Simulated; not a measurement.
Single-point calculation, with input and output: K2TeCl6

The run: single-point calculation of K2TeCl6 (Fm-3m, 9 atoms in the cell). Method and program: DFT PBE, scalar-relativistic, plane waves, PAW, no spin polarisation.

The structure derives from an entry of the Crystallography Open Database. Figures and captions count atoms from 1; the log counts them from 0 in places.

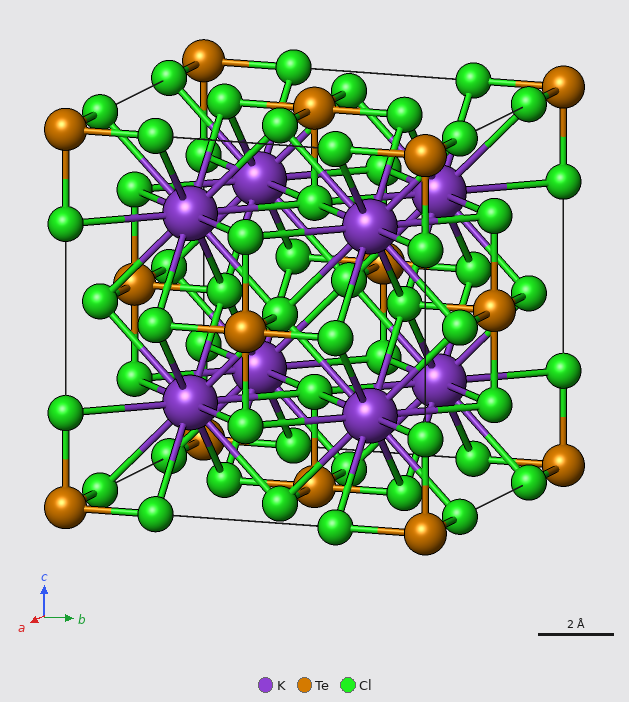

Figure 1. The structure (ball-and-stick view of the cell 4 times as large as that of the calculation, set on its symmetry axes, seen slightly off an axis).

Summary

```json
{"quantity": "outcome", "value": "converged"}
{"quantity": "space group (tolerance 0.01 Å)", "value": "Fm-3m (225)"}
{"quantity": "electrons treated", "value": "76"}
{"quantity": "free energy", "value": "−16543.7474 eV"}
{"quantity": "Fermi energy", "value": "3.383 eV"}
{"quantity": "gap on the k-point mesh", "value": "2.47 eV"}
{"quantity": "pressure", "value": "−0.40 GPa"}
{"quantity": "largest force (length of the vector)", "value": "0.245 eV/Å"}
{"quantity": "hardware", "value": "2 threads of Arm Neoverse N1, 98 GiB of memory available, shared host"}
{"quantity": "wall time", "value": "43 s (CPU time 83 s)"}
{"quantity": "peak memory", "value": "0.56 GiB"}
```

The input
```yaml
crystal:
  lattice:
    - [0.0, 5.1694068435, 5.1694068435]
    - [5.1694068435, 0.0, 5.1694068435]
    - [5.1694068435, 5.1694068435, 0.0]
  atoms:
    - { symbol: K, position: [0.25, 0.25, 0.25] }
    - { symbol: K, position: [0.75, 0.75, 0.75] }
    - { symbol: Te, position: [0.0, 0.0, 0.0] }
    - { symbol: Cl, position: [0.25, 0.25, 0.75] }
    - { symbol: Cl, position: [0.75, 0.75, 0.25] }
    - { symbol: Cl, position: [0.25, 0.75, 0.25] }
    - { symbol: Cl, position: [0.25, 0.75, 0.75] }
    - { symbol: Cl, position: [0.75, 0.25, 0.75] }
    - { symbol: Cl, position: [0.75, 0.25, 0.25] }
basis:
  ecutwfc: 420
  fft_grid_basis: typed
kpoints:
  mp_grid: { grid: [4, 4, 4] }
hamiltonian:
  xc: pbe
  pseudopotentials: { kind: paw }
scf:
  occupations: { method: gaussian, width: 0.05 }
output:
  forces: true
  stress: true
  eigenvalues: true
  bader: true
  write_density: true
  volumetric_format: npy
  elf: true
```

Command:
```bash
dft run input.yaml --threads 2 --pin off --max-ram 4096MiB --backend cpu --events-out ev --progress --plain --runs-dir out
```

The program's output
```
Engine: dft, aarch64-unknown-linux-gnu
Pseudopotentials: kind: paw
Pseudopotential: K, paw, valence charge 9, recommended cutoff 420 eV (normal), K.paw
Pseudopotential: Te, paw, valence charge 16, recommended cutoff 420 eV (normal), Te.paw
Pseudopotential: Cl, paw, valence charge 7, recommended cutoff 420 eV (normal), Cl.paw
Functional definition: PBE
  parameter kappa = 0.804
  parameter beta = 0.06672455060314922
  exchange = pbe_x(kappa = kappa, mu = beta*pi^2/3)
  correlation = pbe_c(beta = beta)
Crystal: 9 atoms, lattice volume = 276.282 Å³
Basis set: ecut = 420 eV, 5329 PW (Γ), exchange–correlation on 100×100×100 points (8 copies of the dense FFT grid, shifted against one another)
Bands: 47, of which v1, the nominal top of the filled ones, is band 38 counted from 1 (37 counted from 0)
Symmetry: 48 space group operations
Space group: Fm-3m (ITA 225), of the structure as read, at distance tolerance 6.5e-5 Å
k-points: 8 of 64
Non-local potential: K, projectors of the file, l = 0: 3, l = 1: 2, l = 2: 2
Non-local potential: Te, projectors of the file, l = 0: 2, l = 1: 2, l = 2: 2, l = 3: 2
Non-local potential: Cl, projectors of the file, l = 0: 2, l = 1: 2, l = 2: 2
PAW form: soft (Blöchl's): semilocal exchange-correlation on the pseudo side does not see the compensation charge
PAW one-centre angular grid: K, 110 points (default); XC on 64 Gauss nodes
PAW one-centre angular grid: Te, 590 points (default); XC on 64 Gauss nodes
PAW one-centre angular grid: Cl, 110 points (default); XC on 64 Gauss nodes
Initial density: superposition of atomic densities (neutral atoms: chi_scale 0, normalization atom), corrected by the library's trained network
Initial wavefunctions: pseudopotential atomic-orbital guess
Functional: x = pbe(κ = 0.804, μ = 0.2195149727645171), c = pbe(β = 0.06672455060314922)
SCF iter   1: F=—  HF=-16543.748783 eV  |F-HF|=—  |Δ(HF+E_count)|=         —  Δρ=4.48e-4  dr2=3.11e-4  ethr=1.77e-3  ⟨swp⟩=11.2  Hψ=2080  notcnv=0  defer=8
preconditioner: auto → Resta (q_TF=auto, 2.200 Å⁻¹)  ε∞=3.1  [insulator: Δε(μ)=2.472 eV  Ē_g=12.244 eV  σ=0.050 eV  W_gap=1.00  n_scr=58 (ndim 8)  ℏωp=17.6 eV  f_vac=0.059  D(μ)=0.00/eV (n_scr^D=0)  ε∞_Penn≈3.1]
SCF iter   2: F=—  HF=-16543.747467 eV  |F-HF|=—  |Δ(HF+E_count)|=   1.32e-3  Δρ=2.58e-4  dr2=1.26e-4  ethr=4.09e-7  ⟨swp⟩=3.0  Hψ=909  notcnv=0  defer=15
SCF iter   3: F=—  HF=-16543.747502 eV  |F-HF|=—  |Δ(HF+E_count)|=   3.54e-5  Δρ=1.55e-4  dr2=2.94e-5  ethr=1.66e-7  ⟨swp⟩=2.0  Hψ=608  notcnv=0  defer=15
SCF iter   4: F=—  HF=-16543.747443 eV  |F-HF|=—  |Δ(HF+E_count)|=   5.95e-5  Δρ=2.79e-5  dr2=1.70e-6  ethr=3.86e-8  ⟨swp⟩=2.0  Hψ=645  notcnv=0  defer=15
SCF iter   5: F=—  HF=-16543.747445 eV  |F-HF|=—  |Δ(HF+E_count)|=   1.86e-6  Δρ=1.46e-5  dr2=1.14e-6  ethr=2.24e-9  ⟨swp⟩=2.0  Hψ=642  notcnv=0  defer=15
SCF iter   6: F=—  HF=-16543.747444 eV  |F-HF|=—  |Δ(HF+E_count)|=   5.64e-8  Δρ=5.68e-6  dr2=1.28e-7  ethr=1.50e-9  ⟨swp⟩=2.1  Hψ=498  notcnv=0  defer=15
SCF iter   7: F=-16543.747444 eV  HF=-16543.747444 eV  |F-HF|=1.75e-10  |Δ(HF+E_count)|=   2.86e-8  Δρ=5.43e-7  dr2=1.20e-9  ethr=1.32e-10  ⟨swp⟩=14.4  Hψ=1844  notcnv=0
SCF 1 converged in 7 iterations: F = -16543.747444 eV  dr2 = 1.20e-9
  greatest PAW one-centre occupation: 0.998 electrons in one spin orbital (limit 2), on the Te atom at site 2 (counted from 0), in its partial waves of l = 2
```

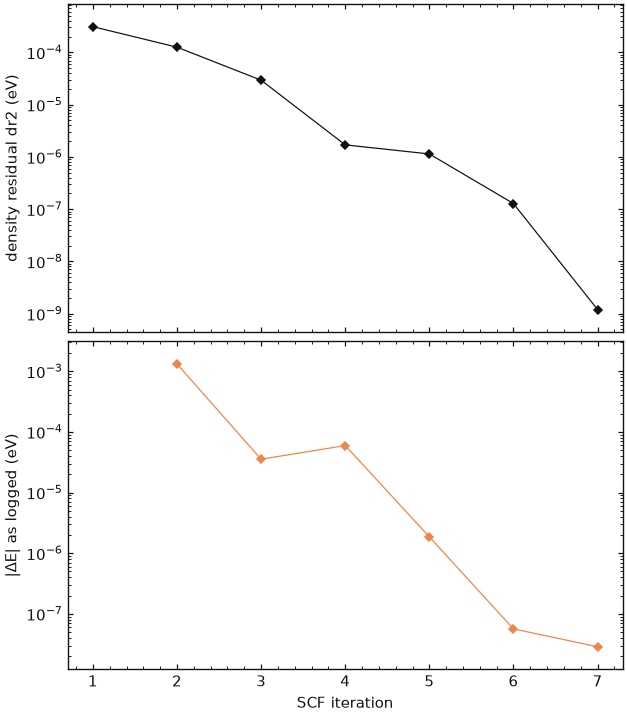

Figure 2. Convergence of the self-consistent field: density residual dr2 and size of the energy change against the SCF iteration. The residual falls at every step.

```
SCF converged after 7 iterations
Free energy (F): -16543.747444 eV
Harris-Foulkes:  -16543.747444 eV  (|F-HF|=1.75e-10)
Internal energy: -16543.747444 eV  (E = F + TS)
E sigma→0 (E₀):  -16543.747444 eV
Fermi energy:    3.383286 eV
--- Per-component energies (eV) ---
  E_band       = -734.846930
  E_kinetic    = 1649.678203
  E_local      = -4792.744593  (includes V_loc(G=0)·N_el)
  E_nonlocal   = -115.499321
  E_hartree    = 2051.158784
  E_xc         = -1036.282556
  E_vxc        = -1164.097764  (∫ρ·V_xc dr)
  E_paw        = -10178.831701  (= ΣΔE_a)
  E_vpaw       = -414.500982  (= ΣTr[D̂ρ^β])
  E_aug_tail   = 0.000363  (compensation charges beyond the density's cutoff)
  E_ewald      = -4121.226622
  E_smearing   = -0.000000  (= −TS)
  E_closure    = 0.000000  (closes the sum)
  Σ components = -16543.747444   (vs F -16543.747444, Δ=0.00e0)
--- Forces (eV/Å), atoms counted from 1 ---
  atom   1  K     -0.00000000     0.00000000     0.00000000
  atom   2  K     -0.00000000     0.00000000     0.00000000
  atom   3  Te     0.00000000     0.00000000     0.00000000
  atom   4  Cl    -0.00000000     0.00000000    -0.24508711
  atom   5  Cl    -0.00000000     0.00000000     0.24508711
  atom   6  Cl     0.00000000    -0.24508711    -0.00000000
  atom   7  Cl     0.24508711     0.00000000     0.00000000
  atom   8  Cl    -0.00000000     0.24508711     0.00000000
  atom   9  Cl    -0.24508711     0.00000000     0.00000000
  max |Σ_I F_I| component: 1.11e-16 eV/Å
--- Stress (GPa, compression-positive) ---
       -0.395898      -0.000000       0.000000
        0.000000      -0.395898       0.000000
        0.000000       0.000000      -0.395898
  P = ⅓ Tr σ = -0.3959 GPa (-3.959 kbar)
--- Band table (eV; the first three rows and the last of 8) ---
  k-point 0: bands = ["-35.7009", "-35.7009", "-35.7009", "-35.6924", "-35.6924", "-26.6047", "-26.6036", "-12.6877", "-11.5573", "-11.5573", "-11.5573", "-11.2428", "-11.2428", "-10.0792", "-10.0792", "-10.0792", "-10.0675", "-10.0675", "-10.0675", "-8.1588", "-2.2604", "-2.2604", "-2.2604", "-0.3609", "-0.3609", "-0.3609", "0.5503", "0.5503", "0.8133", "0.8133", "0.8133", "0.9069", "0.9069", "0.9069", "1.1047", "1.4333", "1.4333", "1.4333", "5.0037", "5.0037", "5.0037", "6.7175", "8.0838", "8.6618", "8.6618", "9.1821", "9.1821"]
  k-point 1: bands = ["-35.7009", "-35.7009", "-35.7009", "-35.6924", "-35.6924", "-26.6045", "-26.6038", "-12.6525", "-11.6385", "-11.5324", "-11.5324", "-11.2775", "-11.2775", "-10.0738", "-10.0738", "-10.0655", "-10.0647", "-10.0647", "-10.0614", "-8.0842", "-2.3824", "-2.1283", "-2.1283", "-0.3226", "-0.2475", "-0.2475", "0.3174", "0.3174", "0.4553", "0.6319", "0.6319", "0.8931", "0.9543", "0.9543", "1.2825", "1.2825", "1.3361", "1.5949", "4.8238", "5.3073", "5.3073", "7.2174", "8.4100", "8.9716", "8.9716", "9.3883", "9.5078"]
  k-point 2: bands = ["-35.7009", "-35.7009", "-35.7009", "-35.6924", "-35.6924", "-26.6041", "-26.6041", "-12.6122", "-11.7223", "-11.4986", "-11.4986", "-11.3210", "-11.3210", "-10.0655", "-10.0655", "-10.0650", "-10.0650", "-10.0590", "-10.0494", "-8.0095", "-2.4980", "-1.9692", "-1.9692", "-0.2293", "-0.1349", "-0.1349", "0.1378", "0.2250", "0.2250", "0.2803", "0.2803", "1.0378", "1.0378", "1.0560", "1.1261", "1.1261", "1.1562", "1.9214", "4.6199", "5.5942", "5.5942", "8.1729", "8.2956", "9.4905", "9.4905", "9.6659", "9.6891"]
  k-point 7: bands = ["-35.7009", "-35.7009", "-35.7009", "-35.6924", "-35.6924", "-26.6041", "-26.6041", "-12.5889", "-11.6383", "-11.5765", "-11.5765", "-11.3433", "-11.2917", "-10.0638", "-10.0636", "-10.0593", "-10.0593", "-10.0585", "-10.0438", "-7.9585", "-2.1861", "-2.0996", "-2.0996", "-0.2524", "-0.2524", "-0.1541", "0.0729", "0.3393", "0.4327", "0.4327", "0.6638", "0.6811", "0.6811", "0.7546", "0.7655", "1.1567", "1.1567", "2.1463", "5.2854", "5.4355", "5.4355", "8.9149", "8.9149", "9.2639", "9.4753", "10.0681", "10.0681"]
--- Bader charges: 9 sites ---
  site symbol  charge [e]  shift [e]
     0      K      0.9005     0.0000
     1      K      0.9005     0.0000
     2     Te      1.6980     0.0000
     3     Cl     -0.5832     0.0000
     4     Cl     -0.5832     0.0000
     5     Cl     -0.5832     0.0000
     6     Cl     -0.5832     0.0000
     7     Cl     -0.5832     0.0000
     8     Cl     -0.5832     0.0000
  estimated error of the sums over rays = 3.1e-4 e
```

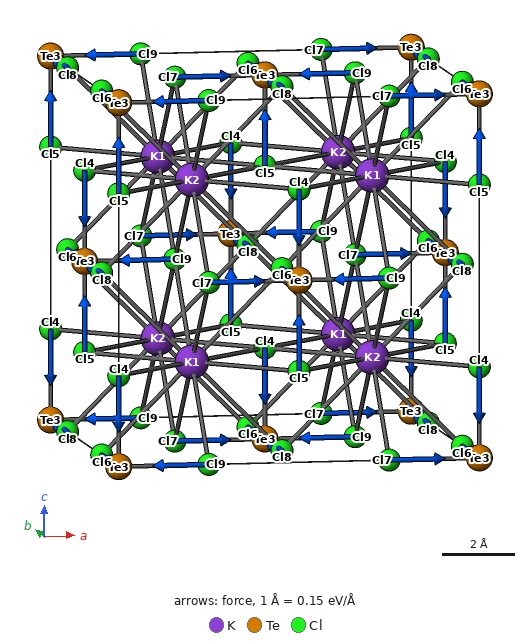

Figure 3. Forces on the atoms as blue arrows (ball-and-stick view of the cell 4 times as large as that of the calculation, set on its symmetry axes, seen slightly off an axis; atoms are numbered from 1 in the order of the input). The largest act on all 6 Cl atoms (0.25 eV/Å). The geometry is not a stationary point of this energy.

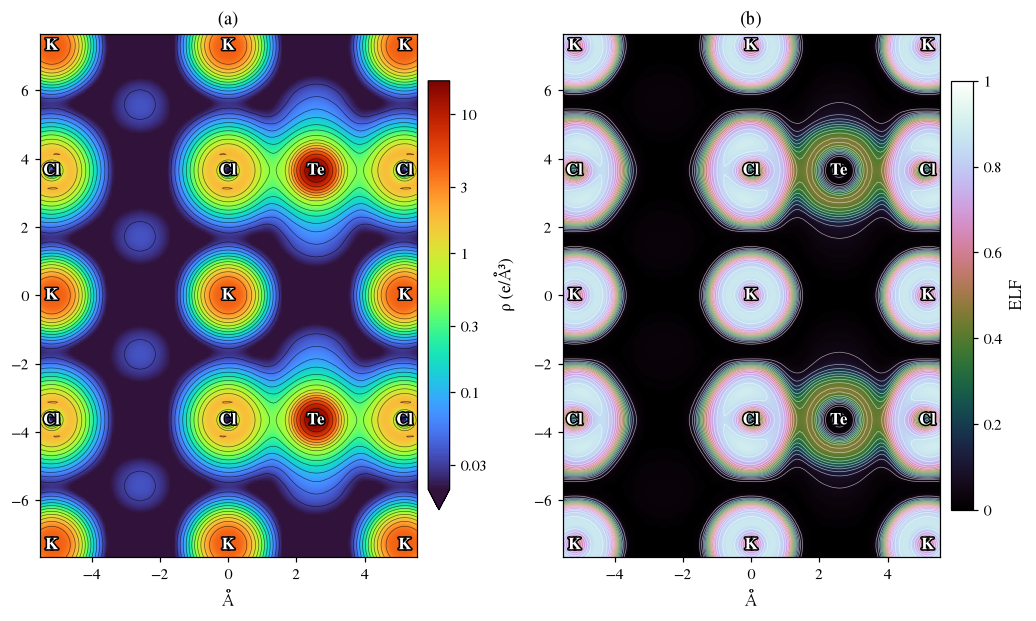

Figure 4. (a) valence charge density (pseudo); (b) electron localisation function on the (110) plane of the conventional cell. The section cuts through K, Te and Cl sites. Te–Cl (2.58 Å): ρ at the midpoint is about 0.45 e/Å³; the ELF peaks at about 0.80 between the atoms. K–Cl (3.66 Å): the density is about 0.03 e/Å³ at the midpoint; the ELF is about 0 at the midpoint, as expected for two separate closed shells. Away from the nuclei the density in this plane falls to 0.005 e/Å³ at its lowest. The strong features right at K lie inside the PAW spheres (semicore, d or f shells) and say nothing about bonding. In a PAW calculation such maps are meaningful between the atoms, not at the nuclei.

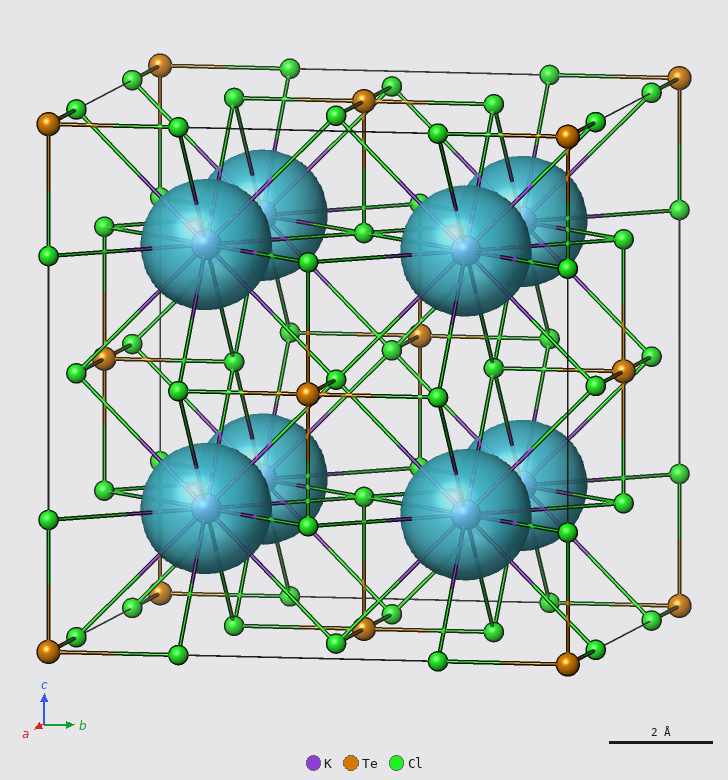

Figure 5. Isosurface of the valence pseudo-density at 0.1 e/Å³ (cyan), seen slightly off an axis. Sticks mark near contacts. The outline is the cell set on symmetry axes. At this value the density breaks into separate islands; it holds about 90 % of the electrons treated as valence (semicore included). It is pinched off along the K–Cl (3.66 Å) contacts. On the grid the lowest density along these lines, outside the cores, is 0.45 e/Å³ (Te–Cl, 2.58 Å) and 0.03 e/Å³ (K–Cl, 3.66 Å).
